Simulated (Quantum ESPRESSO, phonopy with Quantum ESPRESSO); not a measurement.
# Grüneisen parameters and expansion of ZnSe (F-43m), part 6 of 8

Aim: how the vibrations of ZnSe shift with volume, and the expansion that follows.

Quantum ESPRESSO 7.5; DFT PBE, scalar-relativistic, plane waves, GBRV ultrasoft pseudopotentials.

So far. Step 5 (Born charges and dielectric tensor): The Born charges sum to zero within 0.046 e; the rest is removed before use. Acoustic frequencies in this log differ from zero by the error of the sum rule, which ph.x does not impose. Step 7 (Forces on a displaced cell): At this level the gap is 1.15 eV on the k-mesh of the self-consistent run, which can miss the band edges.

## 8. Lattice dynamics at this volume, V/V0 1

This step: DFT PBE, scalar-relativistic, plane waves, GBRV ultrasoft pseudopotentials (phonopy with Quantum ESPRESSO 4.10.0 / 7.5).

The job ended after 8 min (8 threads of Arm Neoverse N1, shared host; 64 min of CPU time).

This step gave:

| Property | Result |
| --- | --- |
| point group | -43m |
| highest frequency | 233.7 cm⁻¹ |
| Debye temperature from the second moment | 296 K |
| lowest frequency on the path | 0 cm⁻¹ |
| zero-point energy | 0.05448 eV/cell |
| Γ frequencies | 0, 0, 0, 195.9, 195.9, 195.9 cm⁻¹ (negative: imaginary) |

Phonopy, LO-TO term from ph.x's tensors. The phonon branches at the labelled points (cm⁻¹):

```csv
point,branch 1,branch 2,branch 3,branch 4,branch 5,branch 6
Γ,0,0,0,196,196,234
X,68,68,184,192,199,199
U,65,102,165,181,198,210
jump to K,65,102,165,181,198,210
Γ,0,0,0,196,196,234
L,53,53,166,197,197,202
W,80,102,165,173,204,209
X,68,68,184,192,199,199
```

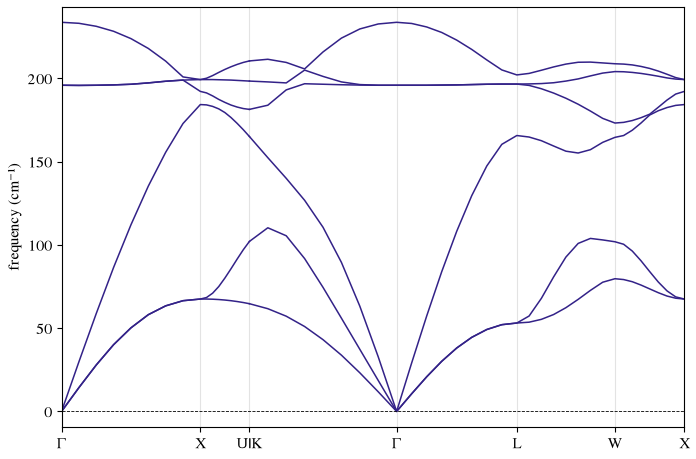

Phonon branches along the path.

Harmonic. Thermo, by row:

```csv
T (K),F_vib (meV/atom),S (J/mol-atom/K),C_V (J/mol-atom/K)
0,27.24,0,0
50,26.34,5.168,8.681
100,21.34,14.1,17.11
150,11.95,21.84,20.8
200,-1.04,28.08,22.45
250,-16.96,33.19,23.3
300,-35.3,37.49,23.78
350,-55.71,41.18,24.08
400,-77.9,44.41,24.27
450,-101.7,47.27,24.41
500,-126.8,49.85,24.51
550,-153.3,52.19,24.58
600,-180.9,54.33,24.64
650,-209.6,56.31,24.68
700,-239.2,58.14,24.72
750,-269.8,59.84,24.75
800,-301.2,61.44,24.77
850,-333.5,62.94,24.79
900,-366.5,64.36,24.81
950,-400.2,65.7,24.82
1000,-434.5,66.97,24.83
```

The modes has structure finer than the step of the table below, so its rows give means over 20 cm⁻¹, whole bins alone (the curve runs from -10 to 250 cm⁻¹). Peaks (cm⁻¹: height): Se 63.6: 0.0237, 197.8: 0.121; Zn 65.3: 0.0315, 155.3: 0.0207, 197.8: 0.102, 207.6: 0.0486.

Phonopy on the run's constants, 17x17x17 mesh, Gaussian sigma 2.0 cm⁻¹. Modes against wavenumber; means over each step; values in 1/cm⁻¹/cell:

```csv
wavenumber (cm⁻¹),Se,Zn
0,6.5e-5,5.4e-5
20,0.00134,0.00117
40,0.00690,0.00682
60,0.0206,0.0257
80,0.0103,0.0135
100,0.00901,0.0106
120,0.00337,0.00325
140,0.00655,0.00745
160,0.00860,0.0126
180,0.0102,0.00592
200,0.0622,0.0518
220,0.0104,0.0106
240,5.2e-4,6.2e-4
```

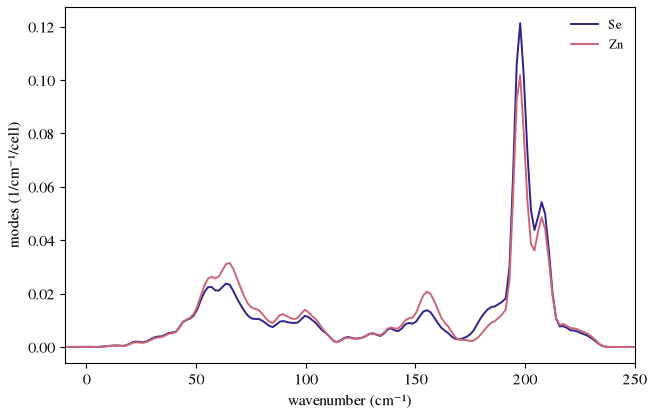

Modes, plotted against wavenumber.

No LO-TO term. The modes at Γ (shares of kinetic energy by element, %):

```csv
mode,frequency (cm⁻¹),symmetry,Zn %,Se %
1,0.0,T2,45,55
2,0.0,T2,45,55
3,0.0,T2,45,55
4,195.9,T2,55,45
5,195.9,T2,55,45
6,195.9,T2,55,45
```

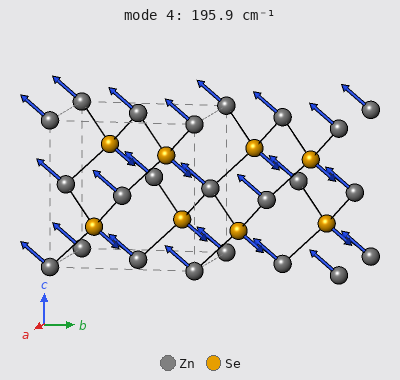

Displacement patterns of mode 4 at Γ; arrows are exaggerated. Bonds to atoms that aren't drawn are left out. 1×2×1 conventional cells are drawn. Some periodic images of atoms are drawn too.

No mode is imaginary beyond numerical noise along the path.

The time given is that of the 2 pw.x runs on displaced cells behind this step, not all of which are shown.

## 9. Self-consistent run, V/V0 1.015

A tight ground state at this cell gives the energy and pressure of this member.

This step: DFT PBE, scalar-relativistic, plane waves, GBRV ultrasoft pseudopotentials (Quantum ESPRESSO 7.5).

System of this step: ZnSe. The structure is cubic, space group F-43m (No. 216). Conventional cell: a = 5.758 Å, b = 5.758 Å, c = 5.758 Å, α = 90.00°, β = 90.00°, γ = 90.00°. Nearest to Zn lie 4 Se at 2.49 Å. Se has 4 Zn at 2.49 Å nearest. Farther neighbours and most contacts between anions are not listed.

The input, scf.in:

```
&control
   calculation = 'scf'
   prefix = 'x'
   outdir = './tmp'
   pseudo_dir = './pseudo'
   tprnfor = .true.
   tstress = .true.
/
&system
   ibrav = 0
   nat = 2
   ntyp = 2
   ecutwfc = 45.0
   ecutrho = 270.0
   occupations = 'fixed'
   nbnd = 15
/
&electrons
   conv_thr = 1.0d-12
   mixing_beta = 0.7
   electron_maxstep = 100
/
ATOMIC_SPECIES
 Zn     65.3800  Zn.upf
 Se     78.9710  Se.upf
CELL_PARAMETERS angstrom
     0.000000000    2.878789660    2.878789660
     2.878789660    0.000000000    2.878789660
     2.878789660    2.878789660    0.000000000
ATOMIC_POSITIONS crystal
 Zn     0.000000000   0.000000000   0.000000000
 Se     0.250000000   0.250000000   0.250000000
K_POINTS automatic
 8 8 8 0 0 0
```

On the command line:

```bash
$ OMP_NUM_THREADS=1 mpirun -n 8 pw.x -nk 8 -in scf.in > scf.out
```

Log:

```text
[banner, memory and clock lines left out]
Program PWSCF v.7.5

     Message from routine setup:
     using ibrav=0 with symmetry is DISCOURAGED, use correct ibrav instead

     G-vector sticks info

     bravais-lattice index     =            0
     lattice parameter (alat)  =       7.6935  a.u.
     unit-cell volume          =     322.0004 (a.u.)^3
     number of atoms/cell      =            2
     number of atomic types    =            2
     number of electrons       =        26.00
[...]
atom    2 type  2   force =    -0.00000000    0.00000000   -0.00000000

     Total force =     0.000000     Total SCF correction =     0.000000

     Computing stress (Cartesian axis) and pressure

          total   stress  (Ry/bohr**3)                   (kbar)     P=       -8.74
  -0.00005941   0.00000000   0.00000000           -8.74        0.00        0.00
   0.00000000  -0.00005941   0.00000000            0.00       -8.74        0.00
   0.00000000   0.00000000  -0.00005941            0.00        0.00       -8.74

     XML data file, charge density, pseudopotentials, collected wavefunctions
[key lines of the parts left out:]
!    total energy              =    -505.25984423 Ry
convergence has been achieved in  12 iterations
```

Elapsed: 8.5 s, on 8 MPI ranks.

At this level the gap is 1.10 eV on the k-mesh of the self-consistent run, which can miss the band edges.

## 10. Zone-centre response

In a polar crystal the Born charges and ε∞ give the long-range dipole term that a finite supercell misses.

The input, ph.in:

```
phonons
&inputph
   prefix = 'x'
   outdir = './tmp'
   fildyn = 'x.dyn'
   tr2_ph = 1.0d-18
   epsil = .true.
/
0.000000000 0.000000000 0.000000000
```

scf.in is that of step 9.

On the command line:

```bash
$ OMP_NUM_THREADS=1 mpirun -n 8 ph.x -nk 8 -in ph.in > ph.out
```

Log:

```text
[banner, memory and clock lines left out]
Program PHONON v.7.5

     ./tmp/x.save/

     IMPORTANT: XC functional enforced from input :
     Exchange-correlation= PBE
                           (   1   4   3   4   0   0   0)
     Any further DFT definition will be discarded
     Please, verify this is what you really want

     G-vector sticks info

     Reading collected, re-writing distributed wavefunctions in ./tmp/

     Number and degeneracy of irreps per q-point
       N         xq(1)         xq(2)         xq(3)   N irreps
[...]
freq (    1) =       0.053182 [THz] =       1.773976 [cm-1]
     freq (    2) =       0.053182 [THz] =       1.773976 [cm-1]
     freq (    3) =       0.053182 [THz] =       1.773976 [cm-1]
     freq (    4) =       5.720392 [THz] =     190.811748 [cm-1]
     freq (    5) =       5.720392 [THz] =     190.811748 [cm-1]
     freq (    6) =       5.720392 [THz] =     190.811748 [cm-1]
 **************************************************************************

     Mode symmetry, T_d (-43m)  point group:

     freq (   1-   3) =          1.8  [cm-1]   --> T_2  G_15 P_4   I+R
     freq (   4-   6) =        190.8  [cm-1]   --> T_2  G_15 P_4   I+R
```

Wall time 3.3 min (8 MPI ranks); 26 min of CPU time.

The Born charges sum to zero within 0.048 e; the rest is removed before use. Acoustic frequencies in this log differ from zero by the error of the sum rule, which ph.x does not impose.

## 11. A displaced supercell

One atom (for the harmonic constants) or a pair of atoms (for the cubic ones) is moved by a few hundredths of an ångström; the forces on all atoms give a column of force constants. The threshold is tight because the forces are small.

System of this step: ZnSe. The structure is monoclinic, space group Cm (No. 8). The conventional cell has a = 14.103 Å, b = 8.142 Å, c = 8.142 Å, α = 90.00°, β = 125.26°, γ = 90.00°. Nearest to Zn lie 4 Se at 2.48 to 2.51 Å. Nearest to Zn lie 4 Se at 2.49 Å. Zn has 4 Se at 2.49 Å nearest. Nearest to Zn lie 4 Se at 2.49 Å. Farther neighbours and most contacts between anions are not listed.

The input, disp-00001.in:

```
&control
   calculation = 'scf'
   prefix = 'x'
   outdir = './tmp'
   pseudo_dir = './pseudo'
   tprnfor = .true.
   disk_io = 'none'
/
&system
   ibrav = 0
   nat = 16
   ntyp = 2
   ecutwfc = 45.0
   ecutrho = 270.0
   occupations = 'fixed'
   nbnd = 106
/
&electrons
   conv_thr = 1.0d-11
   mixing_beta = 0.7
   electron_maxstep = 100
/
ATOMIC_SPECIES
 Zn     65.3800  Zn.upf
 Se     78.9710  Se.upf
CELL_PARAMETERS angstrom
     0.000000000    5.757579321    5.757579321
     5.757579321    0.000000000    5.757579321
     5.757579321    5.757579321    0.000000000
ATOMIC_POSITIONS crystal
 Zn     0.002456264   0.000000000   0.000000000
 Zn     0.500000000   0.000000000   0.000000000
 Zn     0.000000000   0.500000000   0.000000000
 Zn     0.500000000   0.500000000   0.000000000
 Zn     0.000000000   0.000000000   0.500000000
 Zn     0.500000000   0.000000000   0.500000000
 Zn     0.000000000   0.500000000   0.500000000
 Zn     0.500000000   0.500000000   0.500000000
 Se     0.125000000   0.125000000   0.125000000
 Se     0.625000000   0.125000000   0.125000000
 Se     0.125000000   0.625000000   0.125000000
 Se     0.625000000   0.625000000   0.125000000
 Se     0.125000000   0.125000000   0.625000000
 Se     0.625000000   0.125000000   0.625000000
 Se     0.125000000   0.625000000   0.625000000
 Se     0.625000000   0.625000000   0.625000000
K_POINTS automatic
 3 3 3 0 0 0
```

On the command line:

```bash
$ OMP_NUM_THREADS=1 mpirun -n 4 pw.x -nk 4 -in disp-00001.in > disp-00001.out
```

Log:

```text
[banner, memory and clock lines left out]
Program PWSCF v.7.5

     Message from routine setup:
     using ibrav=0 with symmetry is DISCOURAGED, use correct ibrav instead

     G-vector sticks info

     bravais-lattice index     =            0
     lattice parameter (alat)  =      15.3870  a.u.
     unit-cell volume          =    2576.0031 (a.u.)^3
     number of atoms/cell      =           16
     number of atomic types    =            2
     number of electrons       =       208.00
[...]
atom    1 type  1   force =    -0.00013693   -0.00298210   -0.00298210
     atom    2 type  1   force =     0.00000612    0.00054220    0.00054220
     atom    3 type  1   force =     0.00027997   -0.00037602    0.00026305
[...]
atom   15 type  2   force =    -0.00002334    0.00000476    0.00000476
     atom   16 type  2   force =     0.00002335    0.00000558    0.00000558

     Total force =     0.005298     Total SCF correction =     0.000005
     Message from routine punch:
     Nothing written, as per user request (disk_io='none')
[key lines of the parts left out:]
!    total energy              =   -4042.07578812 Ry
convergence has been achieved in  13 iterations
```

The job ended after 6.9 min (4 MPI ranks).

## 12. Lattice dynamics at this volume, V/V0 1.015

This step: DFT PBE, scalar-relativistic, plane waves, GBRV ultrasoft pseudopotentials (phonopy with Quantum ESPRESSO 4.10.0 / 7.5).

It took 7.7 min on 8 threads; 59 min of CPU time.

No mode is imaginary beyond numerical noise along the path. The highest zone-centre mode (no LO–TO term) moved by -2.6 % for a volume change of +1.5 %.

The time given is that of the 2 pw.x runs on displaced cells behind this step, not all of which are shown.

## 13. Ground state at this cell, V/V0 0.985

A tight ground state at this cell gives the energy and pressure of this member.

This step: DFT PBE, scalar-relativistic, plane waves, GBRV ultrasoft pseudopotentials (Quantum ESPRESSO 7.5).

System of this step: ZnSe. It takes space group F-43m (No. 216, cubic). The conventional cell has a = 5.700 Å, b = 5.700 Å, c = 5.700 Å, α = 90.00°, β = 90.00°, γ = 90.00°. Zn has 4 Se at 2.47 Å nearest. Nearest to Se lie 4 Zn at 2.47 Å. Farther neighbours and most contacts between anions are not listed.

Edit scf.in of step 10 so:

```diff
@@ -26,5 +26,5 @@
 CELL_PARAMETERS angstrom
-     0.000000000    2.878789660    2.878789660
-     2.878789660    0.000000000    2.878789660
-     2.878789660    2.878789660    0.000000000
+     0.000000000    2.850143087    2.850143087
+     2.850143087    0.000000000    2.850143087
+     2.850143087    2.850143087    0.000000000
 ATOMIC_POSITIONS crystal
```

On the command line:

```bash
$ OMP_NUM_THREADS=1 mpirun -n 8 pw.x -nk 8 -in scf.in > scf.out
```

Log:

```text
[banner, memory and clock lines left out]
Program PWSCF v.7.5

     Message from routine setup:
     using ibrav=0 with symmetry is DISCOURAGED, use correct ibrav instead

     G-vector sticks info

     bravais-lattice index     =            0
     lattice parameter (alat)  =       7.6169  a.u.
     unit-cell volume          =     312.4831 (a.u.)^3
     number of atoms/cell      =            2
     number of atomic types    =            2
     number of electrons       =        26.00
[...]
atom    2 type  2   force =     0.00000000   -0.00000000   -0.00000000

     Total force =     0.000000     Total SCF correction =     0.000000

     Computing stress (Cartesian axis) and pressure

          total   stress  (Ry/bohr**3)                   (kbar)     P=        8.48
   0.00005767   0.00000000   0.00000000            8.48        0.00        0.00
   0.00000000   0.00005767   0.00000000            0.00        8.48        0.00
   0.00000000   0.00000000   0.00005767            0.00        0.00        8.48

     XML data file, charge density, pseudopotentials, collected wavefunctions
[key lines of the parts left out:]
!    total energy              =    -505.25969127 Ry
convergence has been achieved in  12 iterations
```

Run time: 8.5 s. Hardware: 8 MPI ranks.

The run ends at a pressure of 0.85 GPa.

## 14. Zone-centre response

In a polar crystal the Born charges and ε∞ give the long-range dipole term that a finite supercell misses.

ph.in is that of step 10.

scf.in is that of step 13.

On the command line:

```bash
$ OMP_NUM_THREADS=1 mpirun -n 8 ph.x -nk 8 -in ph.in > ph.out
```

Log:

```text
[banner, memory and clock lines left out]
Program PHONON v.7.5

     ./tmp/x.save/

     IMPORTANT: XC functional enforced from input :
     Exchange-correlation= PBE
                           (   1   4   3   4   0   0   0)
     Any further DFT definition will be discarded
     Please, verify this is what you really want

     G-vector sticks info

     Reading collected, re-writing distributed wavefunctions in ./tmp/

     Number and degeneracy of irreps per q-point
       N         xq(1)         xq(2)         xq(3)   N irreps
[...]
freq (    1) =       0.086235 [THz] =       2.876488 [cm-1]
     freq (    2) =       0.086235 [THz] =       2.876488 [cm-1]
     freq (    3) =       0.086235 [THz] =       2.876488 [cm-1]
     freq (    4) =       6.028880 [THz] =     201.101775 [cm-1]
     freq (    5) =       6.028880 [THz] =     201.101775 [cm-1]
     freq (    6) =       6.028880 [THz] =     201.101775 [cm-1]
 **************************************************************************

     Mode symmetry, T_d (-43m)  point group:

     freq (   1-   3) =          2.9  [cm-1]   --> T_2  G_15 P_4   I+R
     freq (   4-   6) =        201.1  [cm-1]   --> T_2  G_15 P_4   I+R
```

Wall time 3.1 min (8 MPI ranks); 25 min of CPU time.

ε∞:

```
8.08 0.00 0.00
0.00 8.08 0.00
0.00 0.00 8.08
```

The Born charges sum to zero within 0.045 e; the rest is removed before use. Acoustic frequencies in this log differ from zero by the error of the sum rule, which ph.x does not impose.

## 15. Forces on a displaced cell

One atom (for the harmonic constants) or a pair of atoms (for the cubic ones) is moved by a few hundredths of an ångström; the forces on all atoms give a column of force constants. The threshold is tight because the forces are small.

System of this step: ZnSe. Symmetry: Cm, No. 8, monoclinic system. Conventional cell: a = 13.963 Å, b = 8.061 Å, c = 8.061 Å, α = 90.00°, β = 125.26°, γ = 90.00°. Nearest to Zn lie 4 Se at 2.45 to 2.48 Å. Nearest to Zn lie 4 Se at 2.47 Å. Zn has 4 Se at 2.47 Å nearest. Nearest to Zn lie 4 Se at 2.47 Å. Farther neighbours and most contacts between anions are not listed.

Edit disp-00001.in of step 11 so:

```diff
@@ -26,7 +26,7 @@
 CELL_PARAMETERS angstrom
-     0.000000000    5.757579321    5.757579321
-     5.757579321    0.000000000    5.757579321
-     5.757579321    5.757579321    0.000000000
+     0.000000000    5.700286174    5.700286174
+     5.700286174    0.000000000    5.700286174
+     5.700286174    5.700286174    0.000000000
 ATOMIC_POSITIONS crystal
- Zn     0.002456264   0.000000000   0.000000000
+ Zn     0.002480952   0.000000000   0.000000000
  Zn     0.500000000   0.000000000   0.000000000
```

On the command line:

```bash
$ OMP_NUM_THREADS=1 mpirun -n 4 pw.x -nk 4 -in disp-00001.in > disp-00001.out
```

Log:

```text
[banner, memory and clock lines left out]
Program PWSCF v.7.5

     Message from routine setup:
     using ibrav=0 with symmetry is DISCOURAGED, use correct ibrav instead

     G-vector sticks info

     bravais-lattice index     =            0
     lattice parameter (alat)  =      15.2339  a.u.
     unit-cell volume          =    2499.8651 (a.u.)^3
     number of atoms/cell      =           16
     number of atomic types    =            2
     number of electrons       =       208.00
[...]
atom    1 type  1   force =    -0.00015190   -0.00329718   -0.00329718
     atom    2 type  1   force =     0.00000376    0.00054901    0.00054901
     atom    3 type  1   force =     0.00028253   -0.00037560    0.00026703
[...]
atom   15 type  2   force =    -0.00002543    0.00000468    0.00000468
     atom   16 type  2   force =     0.00002480    0.00000487    0.00000487

     Total force =     0.005902     Total SCF correction =     0.000001
     Message from routine punch:
     Nothing written, as per user request (disk_io='none')
[key lines of the parts left out:]
!    total energy              =   -4042.07443780 Ry
convergence has been achieved in  15 iterations
```

Run time: 7.4 min. Hardware: 4 MPI ranks; 29 min of CPU time.

## 16. Phonons, V/V0 0.985

This step: DFT PBE, scalar-relativistic, plane waves, GBRV ultrasoft pseudopotentials (phonopy with Quantum ESPRESSO 4.10.0 / 7.5).

Elapsed: 7.4 min, on 8 threads; 57 min of CPU time.

Phonopy, LO-TO term from ph.x's tensors. The phonon branches at the labelled points (cm⁻¹):

```csv
point,branch 1,branch 2,branch 3,branch 4,branch 5,branch 6
Γ,0,0,0,201,201,238
X,66,66,188,196,206,206
U,64,102,168,186,205,217
jump to K,64,102,168,186,205,217
Γ,0,0,0,201,201,238
L,52,52,167,202,202,208
W,79,101,168,177,210,215
X,66,66,188,196,206,206
```

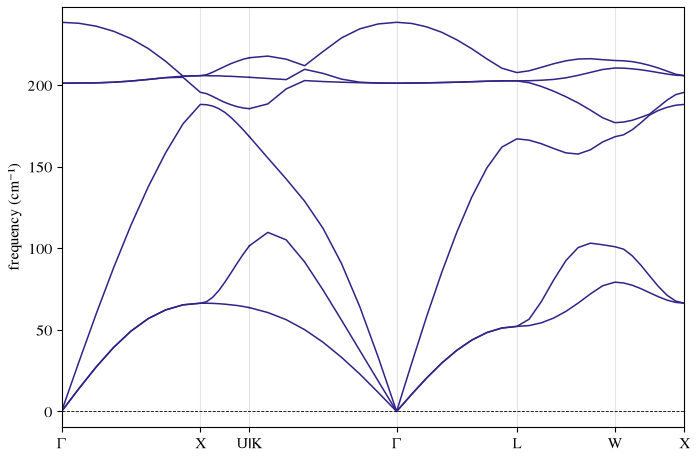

Phonon branches along the path.

No mode is imaginary beyond numerical noise along the path. The highest zone-centre mode (no LO–TO term) moved by +2.7 % for a volume change of -1.5 %.

The time given is that of the 2 pw.x runs on displaced cells behind this step, not all of which are shown.

## 17. Self-consistent run, V/V0 1.03

A tight ground state at this cell gives the energy and pressure of this member.

This step: DFT PBE, scalar-relativistic, plane waves, GBRV ultrasoft pseudopotentials (Quantum ESPRESSO 7.5).

System of this step: ZnSe. The structure is cubic, space group F-43m (No. 216). Conventional cell: a = 5.786 Å, b = 5.786 Å, c = 5.786 Å, α = 90.00°, β = 90.00°, γ = 90.00°. Nearest to Zn lie 4 Se at 2.51 Å. Se has 4 Zn at 2.51 Å nearest. Farther neighbours and most contacts between anions are not listed.

Edit scf.in of step 14 so:

```diff
@@ -26,5 +26,5 @@
 CELL_PARAMETERS angstrom
-     0.000000000    2.850143087    2.850143087
-     2.850143087    0.000000000    2.850143087
-     2.850143087    2.850143087    0.000000000
+     0.000000000    2.892901600    2.892901600
+     2.892901600    0.000000000    2.892901600
+     2.892901600    2.892901600    0.000000000
 ATOMIC_POSITIONS crystal
```

On the command line:

```bash
$ OMP_NUM_THREADS=1 mpirun -n 8 pw.x -nk 8 -in scf.in > scf.out
```

Log:

```text
[banner, memory and clock lines left out]
Program PWSCF v.7.5

     Message from routine setup:
     using ibrav=0 with symmetry is DISCOURAGED, use correct ibrav instead

     G-vector sticks info

     bravais-lattice index     =            0
     lattice parameter (alat)  =       7.7312  a.u.
     unit-cell volume          =     326.7590 (a.u.)^3
     number of atoms/cell      =            2
     number of atomic types    =            2
     number of electrons       =        26.00
[...]
atom    2 type  2   force =    -0.00000000   -0.00000000    0.00000000

     Total force =     0.000000     Total SCF correction =     0.000000

     Computing stress (Cartesian axis) and pressure

          total   stress  (Ry/bohr**3)                   (kbar)     P=      -16.31
  -0.00011090   0.00000000  -0.00000000          -16.31        0.00       -0.00
   0.00000000  -0.00011090   0.00000000            0.00      -16.31        0.00
  -0.00000000   0.00000000  -0.00011090           -0.00        0.00      -16.31

     XML data file, charge density, pseudopotentials, collected wavefunctions
[key lines of the parts left out:]
!    total energy              =    -505.25952154 Ry
convergence has been achieved in  10 iterations
```

Wall time 7.5 s (8 MPI ranks).

The run ends at a pressure of -1.63 GPa.

(Continued in part 7 of 8.)

[Logs are printed without paths, hosts, clocks, repeated set-up lines and the standing remarks that a program may print on its own settings, such as how far it seeks lower states.]

[Hosts, paths, dates, database ids (printed as entryN), source tags and the programs' standing remarks are cut or masked in the printed files.]

[A step with changed settings may run another functional than the one named; its input shows which.]

[Pressures of single members of a volume series are the stress at the run's cutoff; with an incomplete basis they can lie off −dE/dV of the same runs, and they are not shown converged.]
